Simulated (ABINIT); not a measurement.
AlTc2: positron calculation (part 1 of 2)

The run: positron calculation of AlTc2 (I4/mmm, 3 atoms in the cell). Method and program: Kohn-Sham DFT of a periodic cell, LDA, JTH PAW LDA v2.0, no spin polarisation (ABINIT 10.8.3).

The structure derives from a Materials Project entry. The geometry was changed: volume scaled by 0.92.

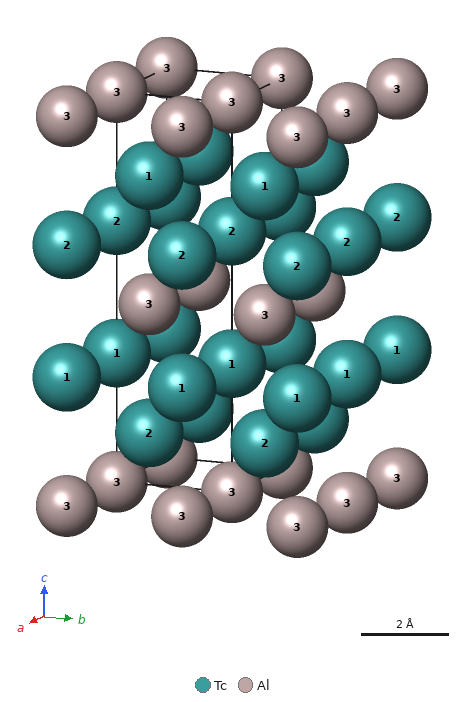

Fig. 1: The input geometry (spheres-only view of the cell 2 times as large as that of the calculation, set on its symmetry axes, repeated 2 × 2 × 1, seen slightly off an axis; atoms are numbered from 1 in the order of the input). An atom can appear more than once, as a periodic image.

## Input
```
# Datasets
ndtset 2

# Pseudopotentials
pp_dirpath "./"
pseudos "Tc.LDA_PW-JTH.xml, Al.LDA_PW-JTH.xml"

# Structure
acell 5.0267570029 5.0267570029 5.0267570029 Angstrom
rprim
    -0.2878101935     0.2878101935     0.9134169831
     0.2878101935    -0.2878101935     0.9134169831
     0.2878101935     0.2878101935    -0.9134169831
ntypat 2
znucl 43 13
natom 3
typat 1 1 2
chkprim 0
chksymtnons 0
tolsym 1.0e-6
xred
   0.3300855100   0.3300855100            0.0
   0.6699144900   0.6699144900            0.0
            0.0            0.0            0.0

# Plane-wave basis
ecut 13.0
pawecutdg 26.0

# Exchange and correlation
ixc 7

# SCF cycle
nstep 80
nline 6

# Output
iomode 3
prteig 0
prtebands 0
prtwf 0

# Dataset 1: electrons
kptopt1 1
ngkpt1 8 8 8
nshiftk1 1
shiftk1 0.0 0.0 0.0
nband1 21
occopt1 6
tsmear1 0.00367493
tolvrs1 1.0e-10
prtden1 1

# Dataset 2: positron in the electrons' density
positron2 1
ixcpositron2 3
getden2 1
kptopt2 0
nkpt2 1
kpt2 0.0 0.0 0.0
nband2 1
occopt2 2
occ2 1.0
posocc2 1.0
toldfe2 1.0e-7
nline2 10
nnsclo2 2
optforces2 0
optstress2 0
prtden2 0
```

Launched with:
```bash
abinit run.abi > log 2>&1
```

## The program's output
```
.Version 10.8.3 of ABINIT
 DATASET    1 : space group I4/m m m (#139); Bravais tI (body-center tetrag.)
================================================================================
 Values of the parameters that define the memory need for DATASET  1.
     intxc =       0    ionmov =       0      iscf =      17    lmnmax =      18
     lnmax =       6     mgfft =      32  mpssoang =       3    mqgrid =    3001
     natom =       3  nloc_mem =       2    nspden =       1   nspinor =       1
    nsppol =       1      nsym =      16    n1xccc =       1    ntypat =       2
    occopt =       6   xclevel =       1
       mpw =         601          nfft =       32768          nkpt =          59
 PAW method is used; the additional fine FFT grid is defined by:
   mgfftf=        45    nfftf =     91125
================================================================================
================================================================================

 DATASET    2 : space group I4/m m m (#139); Bravais tI (body-center tetrag.)
================================================================================
 Values of the parameters that define the memory need for DATASET  2.
     intxc =       0    ionmov =       0      iscf =      17    lmnmax =      18
     lnmax =       6     mgfft =      32  mpssoang =       3    mqgrid =    3001
     natom =       3  nloc_mem =       2    nspden =       1   nspinor =       1
    nsppol =       1      nsym =      16    n1xccc =       1    ntypat =       2
    occopt =       2   xclevel =       1
       mpw =         294          nfft =       32768          nkpt =           1
 PAW method is used; the additional fine FFT grid is defined by:
   mgfftf=        45    nfftf =     91125
================================================================================
================================================================================

--------------------------------------------------------------------------------
------------- Echo of variables that govern the present computation ------------
--------------------------------------------------------------------------------
 -outvars: echo values of preprocessed input variables --------
            acell      9.4991940370E+00  9.4991940370E+00  9.4991940370E+00 Bohr
              amu      9.89062000E+01  2.69815390E+01
          chkprim           0
      chksymtnons           0
             ecut      1.30000000E+01 Hartree
           getden1          0
           getden2          1
                       outvar_i_n : Printing only first  50 k-points.
              ixc           7
      ixcpositron1          1
      ixcpositron2          3
           jdtset        1    2
                       outvar_i_n : Printing only first  50 k-points.
           kptopt1          1
           kptopt2          0
         kptrlatt        8    0    0      0    8    0      0    0    8
          kptrlen1     4.37434380E+01
          kptrlen2     3.00000000E+01
            natom           3
            nband1         21
            nband2          1
           ndtset           2
            ngfft          32      32      32
          ngfftdg          45      45      45
             nkpt1         59
             nkpt2          1
            nline1          6
            nline2         10
           nnsclo1          0
           nnsclo2          2
            nstep          80
             nsym          16
           ntypat           2
                       prtocc : prtvol=0, do not print more k-points.
           occopt1          6
           occopt2          2
        optforces1          2
        optforces2          0
        optstress1          1
        optstress2          0
        pawecutdg      2.60000000E+01 Hartree
         positron1          0
         positron2          1
           prtden1          1
           prtden2          0
        prtebands           0
           prteig           0
            prtwf           0
            rprim     -2.8781019350E-01  2.8781019350E-01  9.1341698310E-01
                       2.8781019350E-01 -2.8781019350E-01  9.1341698310E-01
                       2.8781019350E-01  2.8781019350E-01 -9.1341698310E-01
           shiftk1     0.00000000E+00  0.00000000E+00  0.00000000E+00
           shiftk2     5.00000000E-01  5.00000000E-01  5.00000000E-01
          spgroup         139
           toldfe1     0.00000000E+00 Hartree
           toldfe2     1.00000000E-07 Hartree
           tolsym      1.00000000E-06
           tolvrs1     1.00000000E-10
           tolvrs2     0.00000000E+00
           tsmear1     3.67493000E-03 Hartree
           tsmear2     1.00000000E-02 Hartree
            typat      1  1  2
           useylm           1
                       outvars : Printing only first  50 k-points.
           xangst      3.8411051716E-17 -1.1321201287E-17  3.0311918854E+00
                       4.5744326283E-17  9.2350132662E-18  6.1518585473E+00
                       0.0000000000E+00  0.0000000000E+00  0.0000000000E+00
            xcart      7.2586367952E-17 -2.1393969849E-17  5.7281224986E+00
                       8.6444248490E-17  1.7451645842E-17  1.1625327820E+01
                       0.0000000000E+00  0.0000000000E+00  0.0000000000E+00
             xred      3.3008551000E-01  3.3008551000E-01  9.3622998951E-18
                       6.6991449000E-01  6.6991449000E-01  1.9000956326E-17
                       0.0000000000E+00  0.0000000000E+00  0.0000000000E+00
            znucl       43.00000   13.00000

================================================================================

 chkinp: Checking input parameters for consistency, jdtset=   1.

 chkinp: Checking input parameters for consistency, jdtset=   2.

================================================================================
== DATASET  1 ==================================================================

--- !DatasetInfo
iteration_state: {dtset: 1, }
dimensions: {natom: 3, nkpt: 59, mband: 21, nsppol: 1, nspinor: 1, nspden: 1, mpw: 601, }
cutoff_energies: {ecut:  13.0, pawecutdg:  26.0, }
electrons: {nelect:   3.30000000E+01, charge:   0.00000000E+00, occopt:   6.00000000E+00, tsmear:   3.67493000E-03, }
meta: {optdriver: 0, ionmov: 0, optcell: 0, iscf: 17, paral_kgb: 0, }
...

 Exchange-correlation functional for the present dataset will be:
  LDA: Perdew-Wang 92 LSD fit to Ceperley-Alder data - ixc=7
  J.P.Perdew and Y.Wang, PRB 45, 13244 (1992)

 Real(R)+Recip(G) space primitive vectors, cartesian coordinates (Bohr,Bohr^-1):
 R(1)= -2.7339649  2.7339649  8.6767252  G(1)=  0.0000000  0.1828846  0.0576254
 R(2)=  2.7339649 -2.7339649  8.6767252  G(2)=  0.1828846  0.0000000  0.0576254
 R(3)=  2.7339649  2.7339649 -8.6767252  G(3)=  0.1828846  0.1828846  0.0000000
 Unit cell volume ucvol=  2.5941895E+02 bohr^3
 Angles (23,13,12)=  1.46546198E+02  1.46546198E+02  4.80361828E+01 degrees

 Coarse grid specifications (used for wave-functions):

 getcut: wavevector=  0.0000  0.0000  0.0000  ngfft=  32  32  32
         ecut(hartree)=     13.000   => boxcut(ratio)=   2.07909

 Fine grid specifications (used for densities):

 getcut: wavevector=  0.0000  0.0000  0.0000  ngfft=  45  45  45
         ecut(hartree)=     26.000   => boxcut(ratio)=   2.01987

--- Pseudopotential description ------------------------------------------------
- pspini: atom type   1  psp file is ./Tc.LDA_PW-JTH.xml
 Pseudopotential format is: paw10
 basis_size (lnmax)=  6 (lmn_size= 18), orbitals=   0   0   1   1   2   2
 Spheres core radius: rc_sph= 2.20875973
 Shapefunction is SIN type: shapef(r)=[sin(pi*r/rshp)/(pi*r/rshp)]**2
 Radius for shape functions =  2.00096507
 Compensation charge density is not taken into account in XC energy/potential

- pspini: atom type   2  psp file is ./Al.LDA_PW-JTH.xml
 Pseudopotential format is: paw10
 basis_size (lnmax)=  4 (lmn_size=  8), orbitals=   0   0   1   1
 Spheres core radius: rc_sph= 1.90363307
 Shapefunction is SIN type: shapef(r)=[sin(pi*r/rshp)/(pi*r/rshp)]**2
 Radius for shape functions =  1.60786206
 Compensation charge density is not taken into account in XC energy/potential

   1.03428572E+03                                ecore*ucvol(ha*bohr**3)
--------------------------------------------------------------------------------

================================================================================

--- !BeginCycle
iteration_state: {dtset: 1, }
solver: {iscf: 17, nstep: 80, nline: 6, wfoptalg: 10, }
tolerances: {tolvrs: 1.00E-10, }
...

     iter   Etot(hartree)      deltaE(h)  residm     nres2
 ETOT  1  -164.94167268985    -1.649E+02 1.424E+00 3.753E+01
 ETOT  2  -165.69672984728    -7.551E-01 3.189E-02 1.498E+01
 ETOT  3  -165.68396461397     1.277E-02 8.286E-03 2.971E+00
 ETOT  4  -165.68347476771     4.898E-04 3.716E-04 8.252E-02
 ETOT  5  -165.68322626911     2.485E-04 8.999E-05 2.945E-03
 ETOT  6  -165.68322986653    -3.597E-06 6.718E-05 2.271E-04
 ETOT  7  -165.68322976541     1.011E-07 1.090E-05 9.159E-06
 ETOT  8  -165.68322975703     8.379E-09 1.716E-05 5.775E-07
 ETOT  9  -165.68322975779    -7.562E-10 2.763E-06 9.647E-08
 ETOT 10  -165.68322975781    -2.839E-11 4.451E-06 2.015E-10
 ETOT 11  -165.68322975782    -1.307E-12 7.278E-07 7.122E-12

 At SCF step   11       nres2   =  7.12E-12 < tolvrs=  1.00E-10 =>converged.

 Cartesian components of stress tensor (hartree/bohr^3)
  sigma(1 1)= -5.25910445E-04  sigma(3 2)=  0.00000000E+00
  sigma(2 2)= -5.25910445E-04  sigma(3 1)=  0.00000000E+00
  sigma(3 3)= -5.22484395E-04  sigma(2 1)=  0.00000000E+00

--- !ResultsGS
iteration_state: {dtset: 1, }
comment   : Summary of ground state results
lattice_vectors:
- [ -2.7339649,   2.7339649,   8.6767252, ]
- [  2.7339649,  -2.7339649,   8.6767252, ]
- [  2.7339649,   2.7339649,  -8.6767252, ]
lattice_lengths: [   9.49919,    9.49919,    9.49919, ]
lattice_angles: [146.546, 146.546,  48.036, ] # degrees, (23, 13, 12)
lattice_volume:   2.5941895E+02
convergence: {deltae: -1.307E-12, res2:  7.122E-12, residm:  7.278E-07, diffor: null, }
etotal    :  -1.65683230E+02
entropy   :   0.00000000E+00
fermie    :   6.17587610E-01
cartesian_stress_tensor: # hartree/bohr^3
- [ -5.25910445E-04,   0.00000000E+00,   0.00000000E+00, ]
- [  0.00000000E+00,  -5.25910445E-04,   0.00000000E+00, ]
- [  0.00000000E+00,   0.00000000E+00,  -5.22484395E-04, ]
pressure_GPa:   1.5439E+01
xred      :
- [  3.3009E-01,   3.3009E-01,   9.3623E-18, Tc]
- [  6.6991E-01,   6.6991E-01,   1.9001E-17, Tc]
- [  0.0000E+00,   0.0000E+00,   0.0000E+00, Al]
cartesian_forces: # hartree/bohr
- [ -3.01336186E-19,  -1.45781850E-18,   8.07445112E-03, ]
- [ -9.13503020E-21,   2.30382960E-18,  -8.07445112E-03, ]
- [  3.10471216E-19,  -8.46011102E-19,  -0.00000000E+00, ]
force_length_stats: {min:   9.01180981E-19, max:   8.07445112E-03, mean:   5.38296741E-03, }
...

 Integrated electronic density in atomic spheres:
 ------------------------------------------------
 Atom  Sphere_radius  Integrated_density
    1        2.20876         12.68128230
    2        2.20876         12.68128230
    3        1.90363          0.90591565

================================================================================

 ----iterations are completed or convergence reached----

 Mean square residual over all n,k,spin=   60.452E-11; max=  72.776E-08
 reduced coordinates (array xred) for    3 atoms
       0.330085510000      0.330085510000      0.000000000000
       0.669914490000      0.669914490000      0.000000000000
       0.000000000000      0.000000000000      0.000000000000
 rms dE/dt=  5.7204E-02; max dE/dt=  7.0060E-02; dE/dt below (all hartree)
    1      -0.070059793172     -0.070059793172      0.070059793172
    2       0.070059793172      0.070059793172     -0.070059793172
    3       0.000000000000      0.000000000000      0.000000000000

 cartesian coordinates (angstrom) at end:
    1      0.00000000000000    -0.00000000000000     3.03119188544387
    2      0.00000000000000     0.00000000000000     6.15185854728756
    3      0.00000000000000     0.00000000000000     0.00000000000000

 cartesian forces (hartree/bohr) at end:
    1     -0.00000000000000    -0.00000000000000     0.00807445111923
    2     -0.00000000000000     0.00000000000000    -0.00807445111923
    3      0.00000000000000    -0.00000000000000    -0.00000000000000
 frms,max,avg= 3.8063328E-03 8.0744511E-03   0.000E+00  0.000E+00  0.000E+00 h/b
```

Timing: the ABINIT run behind this (3 atoms in its input) took 82 s (wall time) on one thread of Arm Neoverse N1. The host was shared, so the time is rough.
